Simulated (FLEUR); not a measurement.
# How the volume moves the moments of EuO, part 2 of 2

Aim: follow the moments and order energies of EuO as the volume changes.

FLEUR MaX-R8.1; LDA (VWN) with U = 6 eV on Eu f; all-electron FLAPW, Dirac cores, scalar-relativistic bands.

So far, largest spin moment in the muffin-tin sphere (μB): step 2 (factor 1, start ferro +) 6.94; step 3 (factor 1, start antiferro q=(0,1/2,1/2) +-) 6.91.

## Step 4: Factor 1.12, start ferro +

The farthest finished point is shown in full.

The k list default-1 (kpts.xml, not shown) is a Γ-centred 8×8×8 mesh.

Input file inp.xml:

```
<?xml version="1.0" encoding="UTF-8" standalone="no"?>
<fleurInput fleurInputVersion="0.39">
   <comment>
      EuO
   </comment>
   <calculationSetup>
      <cutoffs Kmax="3.66" Gmax="11.0" GmaxXC="11.0" numbands="0"/>
      <scfLoop itmax="110" minDistance="0.0001" maxIterBroyd="15" imix="Anderson" alpha="0.05" precondParam="0.0" spinf="2.0" sdNocoIR="T"/>
      <coreElectrons ctail="T" frcor="F" kcrel="0" coretail_lmax="0"/>
      <xcFunctional name="vwn" relativisticCorrections="F"/>
      <magnetism jspins="2"/>
      <soc l_soc="F" theta="0.0" phi="0.0" spav="F"/>
      <expertModes spex="0" secvar="F"/>
      <geometryOptimization l_f="F" forcealpha="1.0" forcemix="BFGS" epsdisp="0.00001" epsforce="0.00001"/>
      <ldaU l_linMix="F" mixParam="0.05" spinf="1.0"/>
   </calculationSetup>
   <cell>
      <bzIntegration valenceElectrons="23.0" mode="hist" fermiSmearingEnergy="0.00183747">
         <kPointListSelection listName="default-1"/>
         <xi:include xmlns:xi="http://www.w3.org/2001/XInclude" href="kpts.xml"> </xi:include>
      </bzIntegration>
      <xi:include xmlns:xi="http://www.w3.org/2001/XInclude" href="sym.xml"> </xi:include>
      <bulkLattice scale="1.0">
         <bravaisMatrix>
            <row-1>    0.0000000000000000     5.0473961955122313     5.0473961955122313</row-1>
            <row-2>    5.0473961955122313     0.0000000000000000     5.0473961955122313</row-2>
            <row-3>    5.0473961955122313     5.0473961955122313     0.0000000000000000</row-3>
         </bravaisMatrix>
      </bulkLattice>
   </cell>
   <atomSpecies>
      <species name="Europium (7.000" element="Eu" atomicNumber="63">
         <mtSphere radius="2.8" gridPoints="925" logIncrement="0.014"/>
         <atomicCutoffs lmax="10" lnonsphr="8"/>
         <electronConfig flipSpins="F">
            <coreConfig>(1s1/2) (2s1/2) (2p1/2) (2p3/2) (3s1/2) (3p1/2) (3p3/2) (4s1/2) (3d3/2) (3d5/2) (4p1/2) (4p3/2) (4d3/2) (4d5/2)</coreConfig>
            <valenceConfig>(5s1/2) (5p1/2) (5p3/2) (6s1/2) (4f5/2) (4f7/2)</valenceConfig>
            <stateOccupation state="(4f5/2)" spinUp="3.0" spinDown="0.0"/>
            <stateOccupation state="(4f7/2)" spinUp="4.0" spinDown="0.0"/>
         </electronConfig>
         <energyParameters s="6" p="6" d="5" f="4"/>
         <ldaU l="3" U="6.0" J="0.0" l_amf="F"/>
         <lo type="SCLO" l="0" n="5" eDeriv="0"/>
         <lo type="SCLO" l="1" n="5" eDeriv="0"/>
      </species>
      <species name="Oxygen (O)" element="O" atomicNumber="8">
         <mtSphere radius="1.64" gridPoints="543" logIncrement="0.02"/>
         <atomicCutoffs lmax="6" lnonsphr="4"/>
         <electronConfig flipSpins="F">
            <coreConfig>(1s1/2)</coreConfig>
            <valenceConfig>(2s1/2) (2p1/2) (2p3/2)</valenceConfig>
            <stateOccupation state="(2p1/2)" spinUp="0.666667" spinDown="0.666667"/>
            <stateOccupation state="(2p3/2)" spinUp="1.333333" spinDown="1.333333"/>
         </electronConfig>
         <energyParameters s="2" p="2" d="3" f="4"/>
      </species>
   </atomSpecies>
   <atomGroups>
      <atomGroup species="Europium (7.000">
         <relPos label="                   1">.0000000000 .0000000000 .0000000000</relPos>
         <force calculate="T" relaxXYZ="TTT"/>
      </atomGroup>
      <atomGroup species="Oxygen (O)">
         <relPos label="                   2">1.000/2.000 1.000/2.000 1.000/2.000</relPos>
         <force calculate="T" relaxXYZ="TTT"/>
      </atomGroup>
   </atomGroups>
   <output dos="F" band="F" slice="F">
      <bandDOS minEnergy="-.5*Htr" maxEnergy="0.5*Htr" sigma="0.015" storeEVData="T"/>
      <plotting iplot="0" polar="F">
         <plot TwoD="T" vec1="  1.0  0.0  0.0" vec2="  0.0  1.0  0.0" vec3="  0.0  0.0  1.0" zero="  0.0  0.0  0.0" file="plot"/>
      </plotting>
      <moessbauerParams electricFieldGradient="F" isomerShift="F" coreHyperfine="F" valenceHyperfine="F"/>
   </output>
</fleurInput>
```

Input file crystal.txt:

```
EuO
&input film=F cartesian=F /
0.00000000000  2.67096704110  2.67096704110
2.67096704110  0.00000000000  2.67096704110
2.67096704110  2.67096704110  0.00000000000
1.8897261246
1.0 1.0 1.0

2
63 0.00000000000  0.00000000000  0.00000000000 : 7.000
8 0.50000000000  0.50000000000  0.50000000000

&kpt div1=8 div2=8 div3=8 gamma=T /
```

Launch:

```console
$ OMP_NUM_THREADS=1 inpgen -f crystal.txt > inpgen.log  # inp.xml is then edited as shown
$ OMP_NUM_THREADS=1 mpirun -n 4 fleur_MPI > fleur.log
```

Output:

```text
[banner, memory and clock lines left out]
Welcome to FLEUR        (www.flapw.de)
      MaX-Release 8.1          (www.max-centre.eu)

 ========== k-point set info ==========
 Selected k-point list: default-1
 k-point list type: mesh
 0 x 0 x 0
 Number of k points: 32

 [... set-up left out ...]
 Iteration:     1   Distance:      18.04384848 me/bohr^3
 Iteration:     2   Distance:      14.74753697 me/bohr^3
 Iteration:     3   Distance:       6.07907479 me/bohr^3
 Iteration:     4   Distance:       5.39662570 me/bohr^3
 Iteration:     5   Distance:       4.82783502 me/bohr^3
[...]
[... left out ...]
            <freeEnergy value="-10920.0329128815"/>
            <extrapolationTo0K value="-10920.0329128115"/>
         </totalEnergy>
         [... left out ...]
         <ldaUDensityMatrixConvergence>
            <distance spin="1" distance="0.000000"/>
            <distance spin="2" distance="0.000000"/>
         </ldaUDensityMatrixConvergence>
         <densityConvergence units="me/bohr^3">
            <chargeDensity spin="1" distance="0.0000470338"/>
            <chargeDensity spin="2" distance="0.0000377865"/>
            <overallChargeDensity distance="0.0000546151"/>
            <spinDensity distance="0.0000655529"/>
         </densityConvergence>
      </iteration>
```

The job ended after 9.1 s (4 MPI ranks of Arm Neoverse V2, shared host; peak memory 0.21 GiB).

Spin moment in the muffin-tin sphere by atom:

```
atom  spin moment in the muffin-tin sphere (μB)
 Eu1                                       6.95
  O2                                      -0.08
```

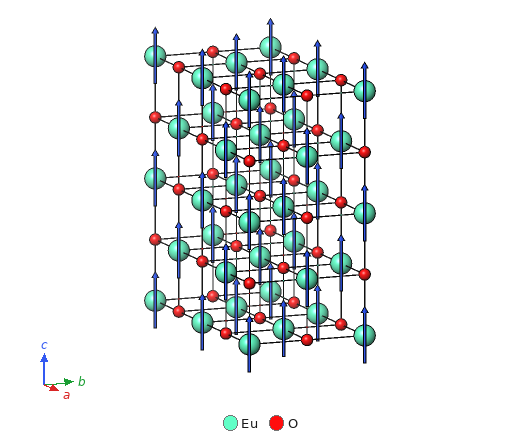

Spin moment in the muffin-tin sphere as arrows, the longest 6.95 μB. Up and down stand for the sign. Arrows give size and sign along the axis of quantisation, drawn up and down the page. 2×1×2 conventional cells are drawn. Some periodic images of atoms are drawn too.

Read from the output:

| Quantity | Value |
| --- | --- |
| free energy | -297149.2334 eV |
| program's band gap on this mesh (in a metal only a level spacing) | 0.7130 eV |
| magnetization | 7 μB |
| final state | ferromagnetic, with opposed induced moments |

After 19 cycles the largest moment stands at 6.95 μB.

## Step 5: Factor 1.12, start antiferro q=(0,1/2,1/2) +-

The k list default-1 (kpts.xml, not shown) is a Γ-centred 8×4×8 mesh.

Changes to inp.xml since step 4:

```diff
@@ -17,3 +17,3 @@
    <cell>
-      <bzIntegration valenceElectrons="23.0" mode="hist" fermiSmearingEnergy="0.00183747">
+      <bzIntegration valenceElectrons="46.0" mode="hist" fermiSmearingEnergy="0.00183747">
          <kPointListSelection listName="default-1"/>
@@ -24,5 +24,5 @@
          <bravaisMatrix>
-            <row-1>    0.0000000000000000     5.0473961955122313     5.0473961955122313</row-1>
-            <row-2>    5.0473961955122313     0.0000000000000000     5.0473961955122313</row-2>
-            <row-3>    5.0473961955122313     5.0473961955122313     0.0000000000000000</row-3>
+            <row-1>    0.0000000000000000     5.0473961954366429     5.0473961954933344</row-1>
+            <row-2>   10.0947923908543871    -0.0000000000377945    10.0947923909110795</row-2>
+            <row-3>   10.0947923908354902     5.0473961954744366     5.0473961954744366</row-3>
          </bravaisMatrix>
@@ -39,2 +39,16 @@
             <stateOccupation state="(4f7/2)" spinUp="4.0" spinDown="0.0"/>
+         </electronConfig>
+         <energyParameters s="6" p="6" d="5" f="4"/>
+         <ldaU l="3" U="6.0" J="0.0" l_amf="F"/>
+         <lo type="SCLO" l="0" n="5" eDeriv="0"/>
+         <lo type="SCLO" l="1" n="5" eDeriv="0"/>
+      </species>
+      <species name="Europium (-7.000" element="Eu" atomicNumber="63">
+         <mtSphere radius="2.8" gridPoints="925" logIncrement="0.014"/>
+         <atomicCutoffs lmax="10" lnonsphr="8"/>
+         <electronConfig flipSpins="F">
+            <coreConfig>(1s1/2) (2s1/2) (2p1/2) (2p3/2) (3s1/2) (3p1/2) (3p3/2) (4s1/2) (3d3/2) (3d5/2) (4p1/2) (4p3/2) (4d3/2) (4d5/2)</coreConfig>
+            <valenceConfig>(5s1/2) (5p1/2) (5p3/2) (6s1/2) (4f5/2) (4f7/2)</valenceConfig>
+            <stateOccupation state="(4f5/2)" spinUp="0.0" spinDown="3.0"/>
+            <stateOccupation state="(4f7/2)" spinUp="0.0" spinDown="4.0"/>
          </electronConfig>
@@ -62,4 +76,12 @@
       </atomGroup>
+      <atomGroup species="Europium (-7.000">
+         <relPos label="                   2">.0000000000 1.000/2.000 .0000000000</relPos>
+         <force calculate="T" relaxXYZ="TTT"/>
+      </atomGroup>
       <atomGroup species="Oxygen (O)">
-         <relPos label="                   2">1.000/2.000 1.000/2.000 1.000/2.000</relPos>
+         <relPos label="                   3">1.000/2.000 .0000000000 1.000/2.000</relPos>
+         <force calculate="T" relaxXYZ="TTT"/>
+      </atomGroup>
+      <atomGroup species="Oxygen (O)">
+         <relPos label="                   4">1.000/2.000 1.000/2.000 1.000/2.000</relPos>
          <force calculate="T" relaxXYZ="TTT"/>
```

Input file crystal.txt:

```
EuO
&input film=F cartesian=F /
0.00000000000  2.67096704106  2.67096704109
5.34193408211  -0.00000000002  5.34193408214
5.34193408210  2.67096704108  2.67096704108
1.8897261246
1.0 1.0 1.0

4
63 0.00000000000  0.00000000000  0.00000000000 : 7.000
63 0.00000000000  0.50000000000  0.00000000000 : -7.000
8 0.50000000000  0.00000000000  0.50000000000
8 0.50000000000  0.50000000000  0.50000000000

&kpt div1=8 div2=4 div3=8 gamma=T /
```

Output:

```text
[banner, memory and clock lines left out]
Welcome to FLEUR        (www.flapw.de)
      MaX-Release 8.1          (www.max-centre.eu)

 ========== k-point set info ==========
 Selected k-point list: default-1
 k-point list type: mesh
 0 x 0 x 0
 Number of k points: 80

 [... set-up left out ...]
 Iteration:     1   Distance:      18.02080620 me/bohr^3
 Iteration:     2   Distance:      14.74124695 me/bohr^3
 Iteration:     3   Distance:       6.09402606 me/bohr^3
 Iteration:     4   Distance:       5.75448350 me/bohr^3
 Iteration:     5   Distance:       5.30357077 me/bohr^3
[...]
[... left out ...]
            <freeEnergy value="-21840.0647970841"/>
            <extrapolationTo0K value="-21840.0647970841"/>
         </totalEnergy>
         [... left out ...]
         <ldaUDensityMatrixConvergence>
            <distance spin="1" distance="0.000000"/>
            <distance spin="2" distance="0.000000"/>
         </ldaUDensityMatrixConvergence>
         <densityConvergence units="me/bohr^3">
            <chargeDensity spin="1" distance="0.0000473014"/>
            <chargeDensity spin="2" distance="0.0000473008"/>
            <overallChargeDensity distance="0.0000560080"/>
            <spinDensity distance="0.0000762410"/>
         </densityConvergence>
      </iteration>
```

The job ended after 68 s (4 MPI ranks; peak memory 0.43 GiB).

Read from the output:

- free energy: -594298.4388 eV
- program's band gap on this mesh (in a metal only a level spacing): 1.100 eV
- magnetization: 0 μB
- final state: antiferromagnetic
- largest moment: 6.932 μB

After 17 cycles the largest moment stands at 6.93 μB.

## Step 6: All points

In all 18 runs were made at the factors 0.88, 0.91, 0.94, 0.97, 1, 1.03, 1.06, 1.09 and 1.12, of which 18 converged. The tables hold the factors at which the parallel start converged, and CPU times count converged runs alone. Differences are of free energies.

Final states:

```
volume factor                                      ferro +  antiferro q=(0,1/2,1/2) +-  CPU time (s)
         0.88  ferromagnetic, with opposed induced moments           antiferromagnetic         259.6
         0.91  ferromagnetic, with opposed induced moments           antiferromagnetic         250.8
         0.94  ferromagnetic, with opposed induced moments           antiferromagnetic         274.7
         0.97  ferromagnetic, with opposed induced moments           antiferromagnetic         275.2
            1  ferromagnetic, with opposed induced moments           antiferromagnetic           264
         1.03  ferromagnetic, with opposed induced moments           antiferromagnetic         279.7
         1.06  ferromagnetic, with opposed induced moments           antiferromagnetic         289.5
         1.09  ferromagnetic, with opposed induced moments           antiferromagnetic         282.5
         1.12  ferromagnetic, with opposed induced moments           antiferromagnetic         308.5
```

Table of energy over the lowest point, ferro + by volume factor:

```
volume factor  energy over the lowest point, ferro + (meV a primitive cell)
       0.8800                                                          52.6
       0.9100                                                          18.3
       0.9400                                                             0
       0.9700                                                          9.43
       1.0000                                                          36.6
       1.0300                                                          77.7
       1.0600                                                           132
       1.0900                                                           206
       1.1200                                                           280
```

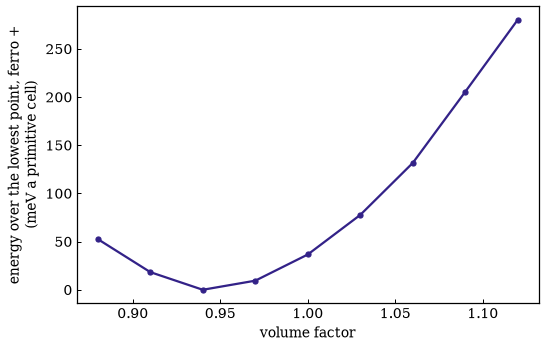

Energy over the lowest point, ferro + against volume factor.

The largest sphere moment by volume factor:

```
volume factor  ferro + (μB)  antiferro q=(0,1/2,1/2) +- (μB)
       0.8800          6.93                             6.87
       0.9100          6.93                             6.89
       0.9400          6.94                             6.90
       0.9700          6.94                             6.90
       1.0000          6.94                             6.91
       1.0300          6.95                             6.92
       1.0600          6.95                             6.92
       1.0900          6.95                             6.93
       1.1200          6.95                             6.93
```

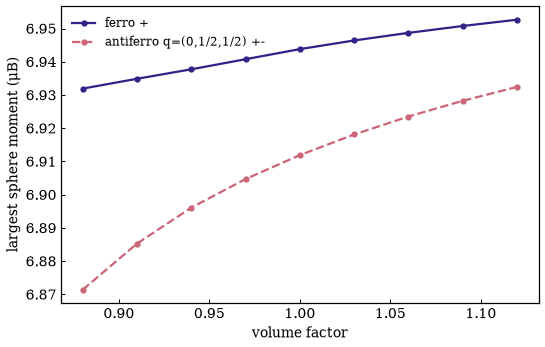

Largest sphere moment, plotted against volume factor.

The net moment, ferro + stays at 7.00 μB a primitive cell for volume factor from 0.88 to 1.12.

Table of energy less that of the parallel start, antiferro q=(0,1/2,1/2) +- by volume factor:

```
volume factor  energy less that of the parallel start, antiferro q=(0,1/2,1/2) +- (meV a seeded atom)
       0.8800                                                                                    36.7
       0.9100                                                                                    33.3
       0.9400                                                                                    29.4
       0.9700                                                                                    25.5
       1.0000                                                                                    22.2
       1.0300                                                                                    19.6
       1.0600                                                                                    17.4
       1.0900                                                                                    15.6
       1.1200                                                                                    14.0
```

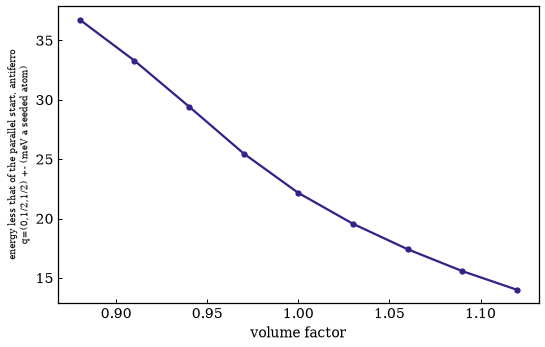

Energy less that of the parallel start, antiferro q=(0,1/2,1/2) +- against volume factor.

## Step 7: Results

| Property | Result |
| --- | --- |
| largest moment, parallel start | 6.93 μB at 0.88, 6.95 μB at 1.12 |
| net moment, parallel start | 7.00 to 7 μB a primitive cell |
| start antiferro q=(0,1/2,1/2) +- less the parallel start | +36.7 meV at 0.88, +14.0 meV at 1.12, a seeded atom |

**Reading.** The largest moment of the parallel start goes from 6.93 μB at 0.88 to 6.95 μB at 1.12. Its energy is least at 0.94 of the points run. The start antiferro q=(0,1/2,1/2) +- lies over the parallel start at every point where both finished. The opposed order is one of several, taken for its small cell; another can lie lower, so the scan does not name the ground state. Atoms were not relaxed at any point. The f shell is half filled, so the spin-only picture is fair.

[Logs and program files are shortened in this print: banners, set-up blocks, solver, clock and traceback lines can be left out without a mark of their own.]

[Logs are printed without paths, hosts, clocks, repeated set-up lines and the standing remarks that a program may print on its own settings, such as how far it seeks lower states.]

[Hosts, paths, dates, database ids (printed as entryN), source tags and the programs' standing remarks are cut or masked in the printed files.]

[Where a cell is said to come from a database of computed structures, the database is the Materials Project.]
